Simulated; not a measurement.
# B$_{2}$SiH$_{5}$SClO: molecular dynamics (part 1 of 2)

System: B$_{2}$SiH$_{5}$SClO.
Method: RKS BLYP-d3bjatm/6-31G*.

The geometry comes from this level: PBE0-D4/def2-TZVP. Figures and captions count atoms from 1; the log counts them from 0 in places.

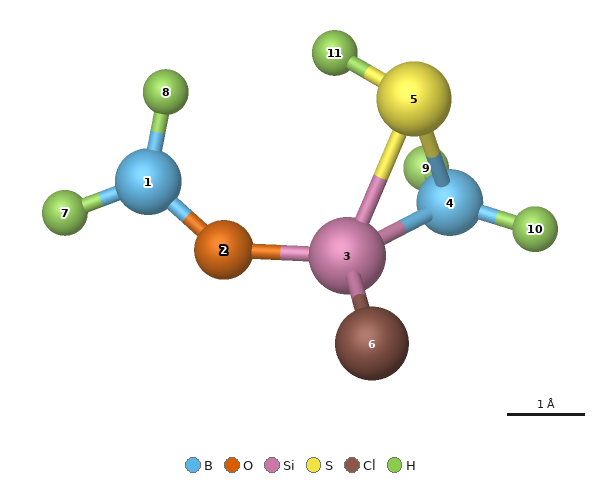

Figure 1. The structure as given in the input (ball-and-stick view, seen at a tilt; atoms are numbered from 1 in the order of the input).

**Input**
```yaml
crystal:
  periodic: [false, false, false]
  atoms:
    - {symbol: B, position_ang: [-0.611150, -1.826914, 1.096579]}
    - {symbol: O, position_ang: [-0.674575, -0.484291, 1.201282]}
    - {symbol: Si, position_ang: [-0.418303, 0.871014, 0.324054]}
    - {symbol: B, position_ang: [1.227571, 1.406920, -0.521563]}
    - {symbol: S, position_ang: [-0.029367, 0.371920, -1.850017]}
    - {symbol: Cl, position_ang: [-2.113726, 1.981283, 0.468689]}
    - {symbol: H, position_ang: [-0.781660, -2.477781, 2.085003]}
    - {symbol: H, position_ang: [-0.387841, -2.335472, 0.029359]}
    - {symbol: H, position_ang: [2.228119, 0.783694, -0.334033]}
    - {symbol: H, position_ang: [1.254803, 2.529552, -0.929809]}
    - {symbol: H, position_ang: [0.371529, -0.876925, -1.549145]}
basis:
  gaussian: {orbitals: "6-31G*"}
hamiltonian: {xc: {name: BLYP}, dispersion: d3bjatm}
md: {timestep: 0.5 fs, n_steps: 50, ensemble: nvt_langevin, temperature: 700, initial_velocities: maxwell_boltzmann, friction: 0.01, seed: 177}
```

Run as:
```bash
dft run in.yaml --threads 4 --pin off --events-out ev --progress --plain --max-ram 10444MiB
```

**Output**
```
Functional definition: BLYP
  name "BLYP"
  cite "Becke, Phys. Rev. A 38, 3098 (1988) doi:10.1103/PhysRevA.38.3098"
  cite "Lee, Yang & Parr, Phys. Rev. B 37, 785 (1988) doi:10.1103/PhysRevB.37.785"
  parameter beta = 0.0042
  parameter a = 0.04918
  parameter b = 0.132
  parameter c = 0.2533
  parameter d = 0.349
  exchange = b88_x(beta = beta)
  correlation = lyp_c(a = a, b = b, c = c, d = d)
1284 factors; their error is unknown
mean field evaluation 1: about -34708.6573 eV, gradient 6.0e1 eV
mean field evaluation 2: about -34680.2600 eV, gradient 1.3e2 eV
mean field evaluation 4: about -34716.3847 eV, gradient 9.1e0 eV
mean field evaluation 8: about -34716.6431 eV, gradient 2.7e-1 eV
mean field evaluation 16: about -34716.5506 eV, gradient 3.0e-4 eV
mean field -34716.55062520 eV, -1275.8097037530 hartree, gradient 2.4e-5 eV, S^2 0.000000; 0 other end points of the search recorded, 0 dependent functions left out
the calculation of the forces begins
reference -34716.55101428 eV, -1275.8097180513 hartree; 35, 35 occupied and 77, 77 virtual orbitals, 1284 factors
md step     0: t =     0.00 fs  T =   636.4 K  F+E_penalty+E_count = -34717.28964715 eV  E_kin = 0.904820 eV  (29 SCF iters)
these checks for a lower state are left out or cut short: starts, cluster_reference, orbital_swaps, neighbouring_geometries, increment
1284 factors; their error is unknown
mean field -34716.53959478 eV, -1275.8092983926 hartree, gradient 2.5e-5 eV, S^2 0.000000; 0 other end points of the search recorded, 0 dependent functions left out
the calculation of the forces begins
reference -34716.53998417 eV, -1275.8093127021 hartree; 35, 35 occupied and 77, 77 virtual orbitals, 1284 factors
md step     1: t =     0.50 fs  T =   602.1 K  F+E_penalty+E_count = -34717.27954329 eV  E_kin = 0.856166 eV  (31 SCF iters, 3 dispersion substeps)
[... from here on the SCF iterations and repeated set-up lines of each step are left out, up to the last step ...]
md step     2: t =     1.00 fs  T =   604.8 K  F+E_penalty+E_count = -34717.23655188 eV  E_kin = 0.859933 eV  (31 SCF iters, 3 dispersion substeps)
md step     3: t =     1.50 fs  T =   522.0 K  F+E_penalty+E_count = -34717.16774371 eV  E_kin = 0.742226 eV  (31 SCF iters, 3 dispersion substeps)
md step     4: t =     2.00 fs  T =   455.7 K  F+E_penalty+E_count = -34717.08789510 eV  E_kin = 0.647924 eV  (31 SCF iters, 3 dispersion substeps)
md step     5: t =     2.50 fs  T =   376.4 K  F+E_penalty+E_count = -34717.01405518 eV  E_kin = 0.535211 eV  (31 SCF iters, 3 dispersion substeps)
md step     6: t =     3.00 fs  T =   335.0 K  F+E_penalty+E_count = -34716.95696622 eV  E_kin = 0.476274 eV  (31 SCF iters, 3 dispersion substeps)
md step     7: t =     3.50 fs  T =   319.5 K  F+E_penalty+E_count = -34716.92438065 eV  E_kin = 0.454250 eV  (31 SCF iters, 3 dispersion substeps)
md step     8: t =     4.00 fs  T =   318.8 K  F+E_penalty+E_count = -34716.91826170 eV  E_kin = 0.453308 eV  (31 SCF iters, 3 dispersion substeps)
md step     9: t =     4.50 fs  T =   320.9 K  F+E_penalty+E_count = -34716.93169056 eV  E_kin = 0.456317 eV  (31 SCF iters, 3 dispersion substeps)
md step    10: t =     5.00 fs  T =   346.7 K  F+E_penalty+E_count = -34716.95824977 eV  E_kin = 0.492896 eV  (31 SCF iters, 3 dispersion substeps)
md step    11: t =     5.50 fs  T =   383.5 K  F+E_penalty+E_count = -34716.98985865 eV  E_kin = 0.545306 eV  (31 SCF iters, 3 dispersion substeps)
md step    12: t =     6.00 fs  T =   393.4 K  F+E_penalty+E_count = -34717.02196727 eV  E_kin = 0.559383 eV  (31 SCF iters, 3 dispersion substeps)
md step    13: t =     6.50 fs  T =   429.8 K  F+E_penalty+E_count = -34717.05178921 eV  E_kin = 0.611147 eV  (31 SCF iters, 3 dispersion substeps)
md step    14: t =     7.00 fs  T =   427.8 K  F+E_penalty+E_count = -34717.07362909 eV  E_kin = 0.608307 eV  (31 SCF iters, 3 dispersion substeps)
md step    15: t =     7.50 fs  T =   450.1 K  F+E_penalty+E_count = -34717.08608008 eV  E_kin = 0.640009 eV  (31 SCF iters, 3 dispersion substeps)
md step    16: t =     8.00 fs  T =   462.6 K  F+E_penalty+E_count = -34717.08505303 eV  E_kin = 0.657719 eV  (31 SCF iters, 3 dispersion substeps)
md step    17: t =     8.50 fs  T =   432.8 K  F+E_penalty+E_count = -34717.07138025 eV  E_kin = 0.615316 eV  (31 SCF iters, 3 dispersion substeps)
md step    18: t =     9.00 fs  T =   435.1 K  F+E_penalty+E_count = -34717.05255538 eV  E_kin = 0.618661 eV  (30 SCF iters, 3 dispersion substeps)
md step    19: t =     9.50 fs  T =   418.4 K  F+E_penalty+E_count = -34717.03616185 eV  E_kin = 0.594933 eV  (31 SCF iters, 3 dispersion substeps)
md step    20: t =    10.00 fs  T =   424.3 K  F+E_penalty+E_count = -34717.02948626 eV  E_kin = 0.603357 eV  (31 SCF iters, 3 dispersion substeps)
md step    21: t =    10.50 fs  T =   444.1 K  F+E_penalty+E_count = -34717.03454970 eV  E_kin = 0.631378 eV  (31 SCF iters, 3 dispersion substeps)
md step    22: t =    11.00 fs  T =   458.7 K  F+E_penalty+E_count = -34717.05524365 eV  E_kin = 0.652147 eV  (31 SCF iters, 3 dispersion substeps)
md step    23: t =    11.50 fs  T =   503.6 K  F+E_penalty+E_count = -34717.09157854 eV  E_kin = 0.715982 eV  (31 SCF iters, 3 dispersion substeps)
md step    24: t =    12.00 fs  T =   515.2 K  F+E_penalty+E_count = -34717.13358119 eV  E_kin = 0.732482 eV  (31 SCF iters, 3 dispersion substeps)
md step    25: t =    12.50 fs  T =   550.4 K  F+E_penalty+E_count = -34717.17242634 eV  E_kin = 0.782553 eV  (31 SCF iters, 3 dispersion substeps)
md step    26: t =    13.00 fs  T =   557.0 K  F+E_penalty+E_count = -34717.20307868 eV  E_kin = 0.791974 eV  (31 SCF iters, 3 dispersion substeps)
md step    27: t =    13.50 fs  T =   522.3 K  F+E_penalty+E_count = -34717.21530067 eV  E_kin = 0.742708 eV  (31 SCF iters, 3 dispersion substeps)
md step    28: t =    14.00 fs  T =   523.9 K  F+E_penalty+E_count = -34717.20594956 eV  E_kin = 0.744858 eV  (31 SCF iters, 3 dispersion substeps)
md step    29: t =    14.50 fs  T =   476.3 K  F+E_penalty+E_count = -34717.17876076 eV  E_kin = 0.677265 eV  (31 SCF iters, 3 dispersion substeps)
md step    30: t =    15.00 fs  T =   430.3 K  F+E_penalty+E_count = -34717.14192423 eV  E_kin = 0.611799 eV  (31 SCF iters, 3 dispersion substeps)
md step    31: t =    15.50 fs  T =   435.0 K  F+E_penalty+E_count = -34717.10296077 eV  E_kin = 0.618499 eV  (31 SCF iters, 3 dispersion substeps)
md step    32: t =    16.00 fs  T =   399.3 K  F+E_penalty+E_count = -34717.06950068 eV  E_kin = 0.567698 eV  (31 SCF iters, 3 dispersion substeps)
md step    33: t =    16.50 fs  T =   394.0 K  F+E_penalty+E_count = -34717.04588946 eV  E_kin = 0.560196 eV  (31 SCF iters, 3 dispersion substeps)
md step    34: t =    17.00 fs  T =   335.8 K  F+E_penalty+E_count = -34717.03033347 eV  E_kin = 0.477498 eV  (31 SCF iters, 3 dispersion substeps)
md step    35: t =    17.50 fs  T =   326.3 K  F+E_penalty+E_count = -34717.02357276 eV  E_kin = 0.464009 eV  (31 SCF iters, 3 dispersion substeps)
md step    36: t =    18.00 fs  T =   312.8 K  F+E_penalty+E_count = -34717.02670955 eV  E_kin = 0.444757 eV  (31 SCF iters, 3 dispersion substeps)
md step    37: t =    18.50 fs  T =   297.3 K  F+E_penalty+E_count = -34717.03618812 eV  E_kin = 0.422685 eV  (31 SCF iters, 3 dispersion substeps)
md step    38: t =    19.00 fs  T =   318.1 K  F+E_penalty+E_count = -34717.04820557 eV  E_kin = 0.452296 eV  (30 SCF iters, 3 dispersion substeps)
md step    39: t =    19.50 fs  T =   318.1 K  F+E_penalty+E_count = -34717.05622864 eV  E_kin = 0.452224 eV  (31 SCF iters, 3 dispersion substeps)
md step    40: t =    20.00 fs  T =   343.0 K  F+E_penalty+E_count = -34717.05643164 eV  E_kin = 0.487647 eV  (31 SCF iters, 3 dispersion substeps)
md step    41: t =    20.50 fs  T =   304.3 K  F+E_penalty+E_count = -34717.04809026 eV  E_kin = 0.432707 eV  (31 SCF iters, 3 dispersion substeps)
md step    42: t =    21.00 fs  T =   308.5 K  F+E_penalty+E_count = -34717.02985443 eV  E_kin = 0.438681 eV  (31 SCF iters, 3 dispersion substeps)
md step    43: t =    21.50 fs  T =   326.3 K  F+E_penalty+E_count = -34717.00494772 eV  E_kin = 0.463890 eV  (32 SCF iters, 3 dispersion substeps)
md step    44: t =    22.00 fs  T =   314.3 K  F+E_penalty+E_count = -34716.97853580 eV  E_kin = 0.446829 eV  (31 SCF iters, 3 dispersion substeps)
md step    45: t =    22.50 fs  T =   291.3 K  F+E_penalty+E_count = -34716.95671818 eV  E_kin = 0.414135 eV  (31 SCF iters, 3 dispersion substeps)
md step    46: t =    23.00 fs  T =   294.8 K  F+E_penalty+E_count = -34716.94688657 eV  E_kin = 0.419128 eV  (31 SCF iters, 3 dispersion substeps)
md step    47: t =    23.50 fs  T =   322.5 K  F+E_penalty+E_count = -34716.94881894 eV  E_kin = 0.458560 eV  (31 SCF iters, 3 dispersion substeps)
md step    48: t =    24.00 fs  T =   327.2 K  F+E_penalty+E_count = -34716.95862765 eV  E_kin = 0.465302 eV  (31 SCF iters, 3 dispersion substeps)
md step    49: t =    24.50 fs  T =   350.2 K  F+E_penalty+E_count = -34716.97732286 eV  E_kin = 0.497882 eV  (31 SCF iters, 3 dispersion substeps)
these checks for a lower state are left out or cut short: starts, cluster_reference, orbital_swaps, neighbouring_geometries, increment
1284 factors; their error is unknown
mean field -34716.27190830 eV, -1275.7994610956 hartree, gradient 2.1e-5 eV, S^2 0.000000; 0 other end points of the search recorded, 0 dependent functions left out
the calculation of the forces begins
reference -34716.27229557 eV, -1275.7994753276 hartree; 35, 35 occupied and 77, 77 virtual orbitals, 1284 factors
1284 factors; their error is unknown
mean field evaluation 416: about -34716.0189 eV, gradient 1.0e1 eV
mean field -34716.27190830 eV, -1275.7994610956 hartree, gradient 2.1e-5 eV, S^2 0.000000; 1 other end points of the search recorded, 0 dependent functions left out
the calculation of the forces begins
reference -34716.27229557 eV, -1275.7994753276 hartree; 35, 35 occupied and 77, 77 virtual orbitals, 1284 factors
md step    50: t =    25.00 fs  T =   361.0 K  F+E_penalty+E_count = -34717.00100607 eV  E_kin = 0.513336 eV  (30 SCF iters, 3 dispersion substeps)
```

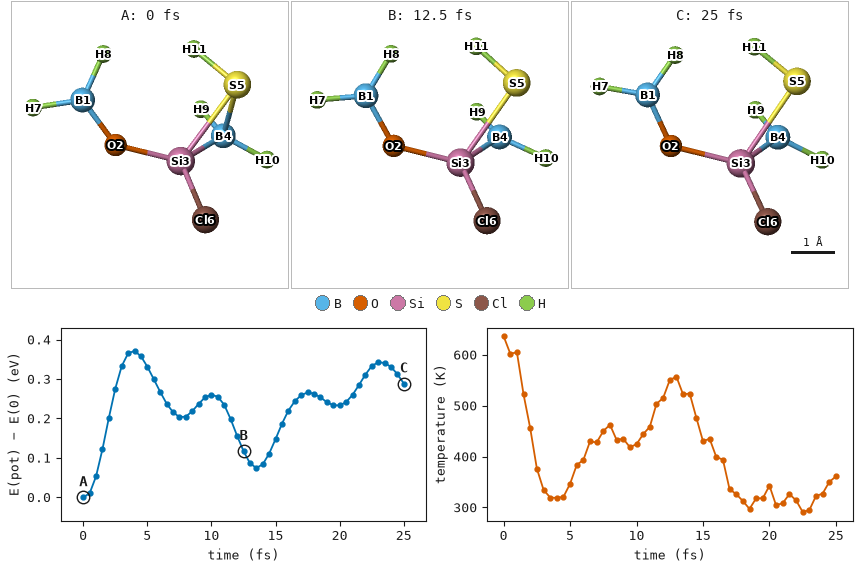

Figure 2. Frames of the molecular dynamics (ball-and-stick, seen at a tilt) above the curves, on which the letters mark them. The trajectory kept here has 51 frames over 25 fs. The temperature starts at 636 K, ranges from 291 to 636 K and averages 375 K over the second half. The potential energy ends 0.289 eV above its first value. After an unweighted best fit of the last frame on the first, the root-mean-square displacement is 0.21 Å, and H11 has moved furthest (0.34 Å).

Cost: the run behind this (11 atoms in its input) took 38 s (wall time) on 4 threads of Intel Xeon 6975P-C. The host was shared, so the time is rough. The program was a development build.
